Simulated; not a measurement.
# The vacancy V_Cl in NaCl (Fm-3m) at charge +1, part 2 of 2

How does the lattice of NaCl (Fm-3m) respond to V_Cl at charge +1, and which states lie at the filling edge? The model is a cell of 54 host atoms with 1 Cl taken out.

Plane-wave PAW DFT, PBEsol; relaxation and single points of a defect supercell at fixed charge in a uniform background.

So far: The structure; Relaxation, PBEsol.

## 3. Single point on the relaxed structure

Level of this step: plane-wave PAW DFT, PBEsol; single point of a charged defect supercell on the structure relaxed with PBEsol; PAW set soft_1.

Defect states can disperse in a cell of this size, so the energy is taken again at a 2×2×2 shifted mesh, on the relaxed structure. This run also reports how far each state near the gap is spread.

The sampling is now a 2×2×2 shifted mesh.

Contents of qp1.point/input.yaml:

```yaml
crystal:
  checkpoint: "../qp1.relax.run"
  host: checkpoint
total_charge: 1
basis:
  ecutwfc: 420
  xc_grid: 2
hamiltonian:
  xc: pbesol
  pseudopotentials: { kind: paw, paw: { folder: soft_1 }, xc_functional: pbe }
kpoints:
  mp_grid: { grid: [2, 2, 2], shift: [0.5, 0.5, 0.5] }
scf:
  occupations: { method: fermi_dirac, width: 0.01 }
  max_iter: 60
output:
  forces: true
  eigenvalues: true
  charged_corrections:
    epsilon: 2.56
    static_epsilon: 6.02
    defect_position: [0.5, 0.5, 0.5]
  eigenstates: { localisation: true }
  populations: true
  band_densities: [{ bands: [v1, v1] }, { bands: [c1, c1] }]
  write_density: true
  write_potential: true
  volumetric_format: npy
  elf: true
checkpoint:
  read: "../qp1.relax.run"
  write: "../qp1.point.run"
  compress: false
  write_wavefunctions: false
  write_every: 100000
```

Run with:

```console
$ dft run input.yaml --threads 4 --pin off --max-ram 7536MiB --backend cpu --events-out ev --progress --plain --runs-dir out
```

Numbers of over 12 decimals in the logs are rounded to 6 here.

Log:

```text
[...]
crystal.checkpoint: the structure is that of <dir>, a `relax` run, at its step 4: its result, under pbesol at a charge of 1 e; 53 atoms read, 0 with a starting moment; crystal.structure_sha256 for this input is
[...]
Crystal: 53 atoms, lattice volume = 1186.628 Å³
Basis set: ecut = 420 eV, 23289 PW (Γ), exchange–correlation on 160×160×160 points (8 copies of the dense FFT grid, shifted against one another)
Bands: 265, of which v1, the nominal top of the filled ones, is band 212 counted from 1 (211 counted from 0)
Symmetry: 1 space group operations
[...]
k-points: 4 of 8 (time reversal used)
[...]
SCF iter   5: F=-67527.966818 eV  HF=-67527.966817 eV  |F-HF|=5.08e-8  |Δ(HF+E_count)|=   3.65e-7  Δρ=2.04e-6  dr2=4.27e-8  ethr=2.36e-11  ⟨swp⟩=15.2  Hψ=8748  notcnv=0
SCF 1 converged in 5 iterations: F = -67527.966818 eV  dr2 = 4.27e-8
[...]
WARN: The input density's exchange-correlation potential varies sharply where the density is thin. Do not read a vacuum level from v_tot or v_xc, or from such a field of the output density. [...]
SCF converged after 5 iterations
Free energy (F): -67527.966818 eV
[...]
Internal energy: -67527.966818 eV  (E = F + TS)
E sigma→0 (E₀):  -67527.966818 eV
Fermi energy:    3.440170 eV
[...]
--- Forces (eV/Å), atoms counted from 1 ---
  atom   1  Na    -0.00232647     0.00154840     0.00170163
  atom   2  Cl     0.00120922     0.00015367     0.00112329
  [... 7 atoms left out ...]
  atom  10  Cl    -0.00140893    -0.00130424    -0.00401170
  [... 1 atom left out ...]
  atom  12  Cl    -0.00024268     0.00000270     0.00055748
  [... 9 atoms left out ...]
  atom  22  Cl    -0.00447025    -0.00178925    -0.00007734
  [... 5 atoms left out ...]
  atom  28  Na    -0.00093818    -0.00175458     0.00692404
  atom  29  Cl     0.00010457    -0.00043600     0.00046132
  [... 2 atoms left out ...]
  atom  32  Na     0.00164712     0.00882556    -0.00010490
  [... 1 atom left out ...]
  atom  34  Na    -0.00773761     0.00041587    -0.00202894
  [... 9 atoms left out ...]
  atom  44  Na     0.00622497     0.00392326    -0.00000828
  [... 1 atom left out ...]
  atom  46  Na     0.00074301    -0.00884474    -0.00098607
  [... 3 atoms left out ...]
  atom  50  Na     0.00137716     0.00175493    -0.00887141
  [... 3 atoms left out ...]
  max |Σ_I F_I| component: 7.20e-6 eV/Å
--- Charged-cell corrections in eV (Makov–Payne, q = +1.000 e, ε = 2.560 of the electrons, 6.020 with the ions) ---
[...]
E_corr1          = +0.767273  (monopole, q²α_M/2εL)
  F Makov-Payne    = n/a  (the rows are of the electrons' constant alone; dft place-levels tells what screens the charge)
[...]
--- Band table (eV) ---
[...]
[... further k-points left out ...]
--- Löwdin populations: 53 sites ---
  site symbol       q [e]
     0     Na      8.3142
     1     Cl      7.6424
  [... 7 atoms left out ...]
     9     Cl      7.6434
  [... 1 atom left out ...]
    11     Cl      7.6434
  [... 9 atoms left out ...]
    21     Cl      7.6434
  [... 5 atoms left out ...]
    27     Na      8.2972
    28     Cl      7.6434
  [... 2 atoms left out ...]
    31     Na      8.2973
  [... 1 atom left out ...]
    33     Na      8.2972
  [... 9 atoms left out ...]
    43     Na      8.2972
  [... 1 atom left out ...]
    45     Na      8.2972
  [... 3 atoms left out ...]
    49     Na      8.2973
  [... 3 atoms left out ...]
  spilling = 0.002381 (of n_electrons = 424.000000)
--- Band densities, each state counted as filled ---
  window                                       electrons  max residual (eV)  cut levels
  bands: [v1, v1]                               2.000000             1.1e-9           1
  bands: [c1, c1]                               2.000000             1.8e-4           0
```

It took 90 s on 4 threads of Intel Xeon Platinum 8259CL at 2.50GHz (Skylake/Cascade Lake), shared host; peak memory 5.2 GiB; 5.6 min of CPU time.

Reading the cycles: dr2 is the Hartree energy of the density residual (eV), the measure of convergence; HF is the Harris–Foulkes estimate of the energy, which meets the free energy F at convergence.

Under PBEsol at a 2×2×2 shifted mesh the largest force component on this structure is 0.01 eV/Å.

States next to the filling edge at the first k-point, on the run's own zero (eigenstates.tsv). The participation number counts the atoms that a state is spread over, of 53; bands count from 0.

```csv
spin,band,energy (eV),occupation,participation,largest share on,share
both,206,0.818,2.00,22.7,Cl4,0.08
both,207,0.842,2.00,19.8,Cl53,0.10
both,208,0.875,2.00,25.7,Cl20,0.07
both,209,0.876,2.00,25.6,Cl51,0.06
both,210,0.994,2.00,24.8,Cl20,0.07
both,211,0.994,2.00,24.8,Cl51,0.06
both,212,5.879,0.00,26.0,Na44,0.07
both,213,6.910,0.00,34.7,Na44,0.06
both,214,7.531,0.00,49.6,Na32,0.03
both,215,7.880,0.00,37.6,Na28,0.06
both,216,7.880,0.00,37.6,Na46,0.06
```

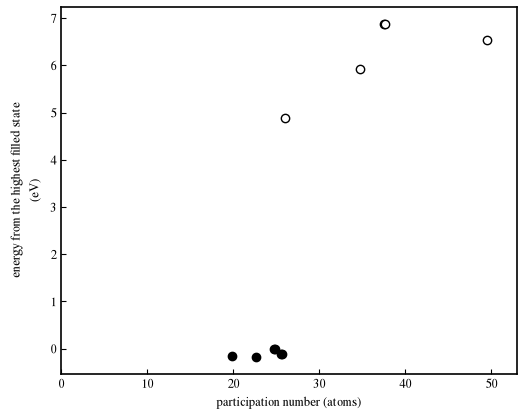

States next to the filling edge at the first k-point: energy against spread. Filled marks are occupied, open marks empty.

Under PBEsol at the first k-point of a 2×2×2 shifted mesh, the highest filled state is spread over 25 of 53 atoms, and the lowest empty one, 4.88 eV above it, is spread over 26 of 53 atoms.

Valence electrons by atom (Löwdin), nearest atoms first, with the excess over far atoms of the same element, which can also hold differences between inequivalent host sites (the log counts sites from 0):

```csv
atom,distance from the centre (Å),electrons,excess
Na28,3.03,8.297,-0.011
Na34,3.03,8.297,-0.011
Na46,3.04,8.297,-0.011
Na44,3.04,8.297,-0.011
Na32,3.04,8.297,-0.011
Na50,3.04,8.297,-0.011
Cl10,3.88,7.643,0.001
Cl22,3.89,7.643,0.001
```

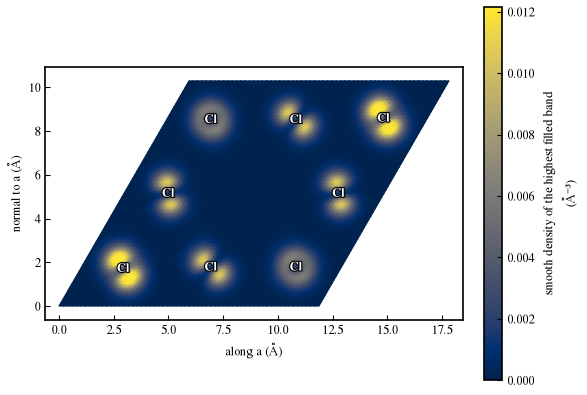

Smooth density of the highest filled band in the ac plane at fractional y = 0.500, through the centre, with atoms of Cl within 0.45 Å of it.

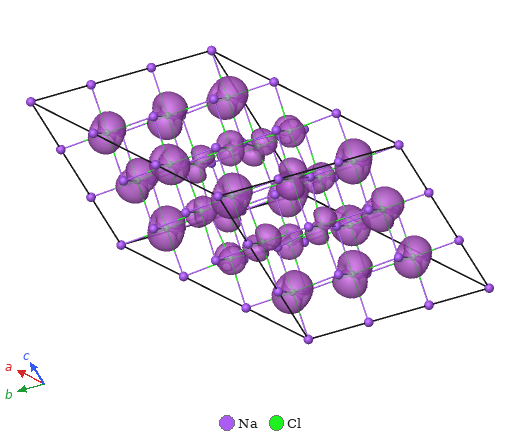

Surface of smooth density of the highest filled band = 0.0046 Å⁻³, which holds about 70 % of the integral of its size. Bonds to atoms that aren't drawn are left out.

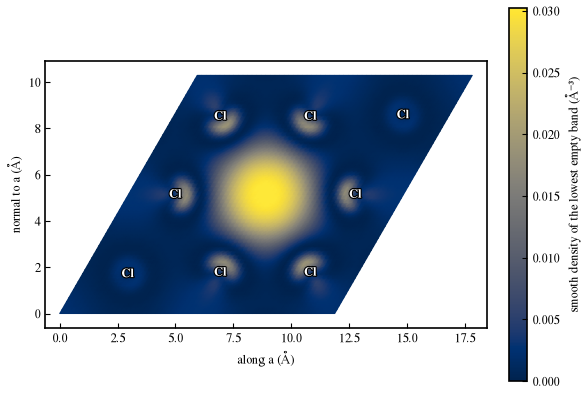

Smooth density of the lowest empty band in the ac plane at fractional y = 0.500, through the centre, with atoms of Cl within 0.45 Å of it.

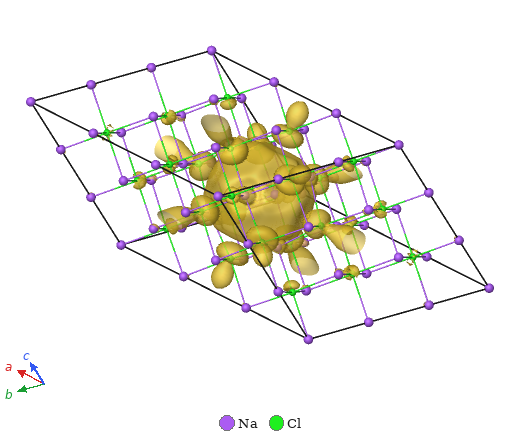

Surface of smooth density of the lowest empty band = 0.0023 Å⁻³, which holds about 70 % of the integral of its size. Bonds to atoms that aren't drawn are left out.

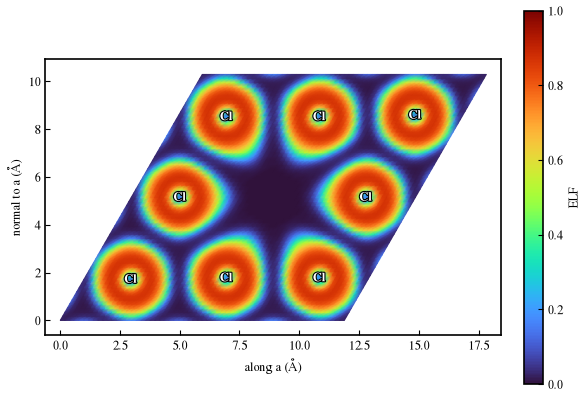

ELF in the ac plane at fractional y = 0.500, through the centre, with atoms of Cl within 0.45 Å of it. It is the smooth field of the valence electrons, not physical close to the nuclei.

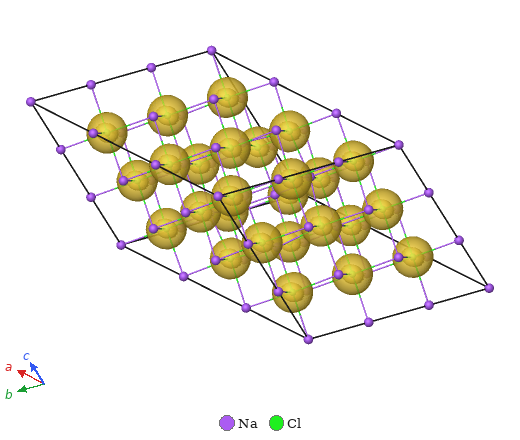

Surface of ELF = 0.8. Bonds to atoms that aren't drawn are left out.

From the caveats of place-levels on the PBEsol run of this state at a 2×2×2 shifted mesh, each cut to its opening words:

- charge +1: its alignment with the host at atomic sites is doubtful: the cell is too small to show whether the defect's potential has decayed: take a larger one

## 4. Results

```
charge                                                                 : +1
total moment                                                           : none, the run has no spin polarisation
energy gained in the first finished relaxation of this state as set up : 0.80 eV, from the randomly displaced start
largest displacement from the ideal sites                              : 0.24 Å
atoms nearest to the centre                                            : Na 3.03, Na 3.03, Na 3.04, Na 3.04, Na 3.04, Na 3.04 Å
correction by place-levels, image charge and alignment (PBEsol)        : 0.15 eV
highest filled state at the first k-point                              : spread over 25 of 53 atoms
lowest empty state at the first k-point                                : 4.88 eV above it, spread over 26 of 53 atoms
```

In words: At charge +1 the cell relaxes by 0.80 eV from its start (a figure that depends in part on that start) in its first finished relaxation; after the last one (PBEsol) atoms stand up to 0.24 Å from the ideal sites; at the first k-point the highest filled state is spread over 25 of 53 atoms and the lowest empty one lies 4.88 eV above it. place-levels (PBEsol) holds charge +1 at 0 μB, and puts (+1/0) at 4.08 eV above the valence top, with a gap of 5.01 eV. The energy fell by 0.798 eV from the randomly displaced start; against the sites as typed, Na32 ends farthest off, by 0.24 Å, once the mean shift is taken out. Against a neutral run at the same places, place-levels reads the difference in charge as narrow (1.18 Å where it is widest against the cell, wide from 1.68 Å); the carrier so read can be that of either run. Limits: PBEsol makes the gap too small and tends to spread out bound carriers.

[Logs are printed without paths, hosts, clocks, repeated set-up lines and the standing remarks that a program may print on its own settings, such as how far it seeks lower states.]

[Hosts, paths, dates, database ids (printed as entryN), source tags and the programs' standing remarks are cut or masked in the printed files.]

[A defect's name tells the site on which it was built; relaxed atoms can leave that site.]

[For some hosts the program warned that the k-mesh of the response run may be too coarse for force constants and the static dielectric constant; such warnings are not shown here.]
